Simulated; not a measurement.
```cif
data_structure
_symmetry_space_group_name_H-M 'P 1'
_symmetry_Int_Tables_number 1
_cell_length_a 5.0835
_cell_length_b 5.0835
_cell_length_c 5.0835
_cell_angle_alpha 90.000
_cell_angle_beta 90.000
_cell_angle_gamma 90.000
_cell_volume 131.36
loop_
_atom_site_label
_atom_site_type_symbol
_atom_site_fract_x
_atom_site_fract_y
_atom_site_fract_z
_atom_site_occupancy
Hf1 Hf 0.00000 0.00000 0.00000 1
Hf2 Hf 0.50000 0.50000 0.00000 1
Hf3 Hf 0.50000 0.00000 0.50000 1
Hf4 Hf 0.00000 0.50000 0.50000 1
O1 O 0.25000 0.25000 0.25000 1
O2 O 0.75000 0.75000 0.25000 1
O3 O 0.75000 0.25000 0.75000 1
O4 O 0.25000 0.75000 0.75000 1
O5 O 0.75000 0.25000 0.25000 1
O6 O 0.25000 0.75000 0.25000 1
O7 O 0.25000 0.25000 0.75000 1
O8 O 0.75000 0.75000 0.75000 1
```

Space group Fm-3m; computed pressure about −6 GPa in this cell.

The calculation used DFT PBEsol, scalar-relativistic, plane waves, PAW.

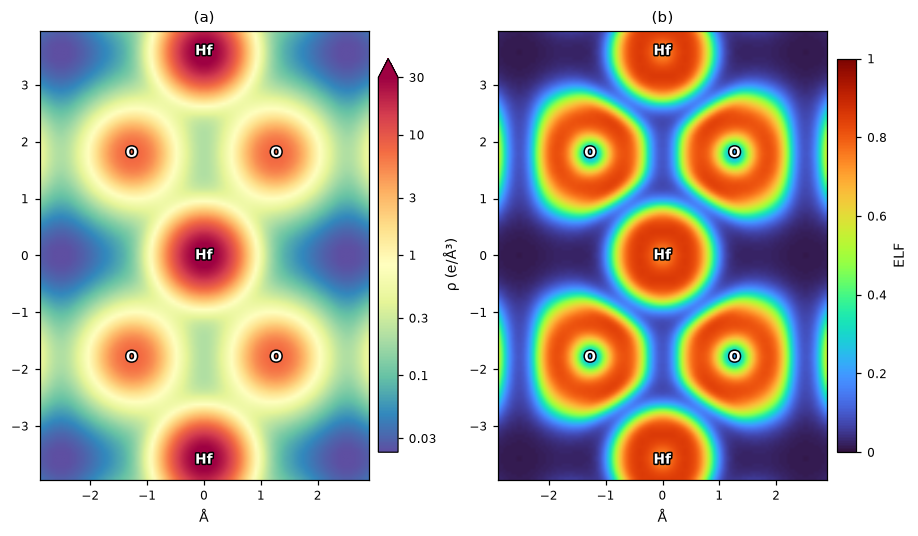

HfO₂. (a) valence charge density (pseudo); (b) ELF on the (011) plane of the conventional cell.

Question: What does the map show?

Answer: The section cuts through Hf and O sites. Hf–O (2.20 Å): ρ at the midpoint is about 0.57 e/Å³; the ELF peaks at about 0.85 in the valence shell of O, 0.6 Å from its nucleus, and drops to about 0.15 between the two atoms: no localised pair shows between them. Between the atoms the lowest density in this plane is 0.02 e/Å³. The features right at Hf lie inside the PAW spheres, where the map follows smoothed inner orbitals and isn't to be read closely.

Timing: the PBEsol single point behind this (3 atoms in its input) took 0.92 s on one thread of AMD EPYC 9R45 (Zen 5), with a peak memory of 0.39 GiB. The command was `dft run input.yaml --threads 1 --pin off --max-ram 2048MiB --backend cpu --events-out ev --progress --plain --runs-dir out`. The host was shared, and the program was a development build.
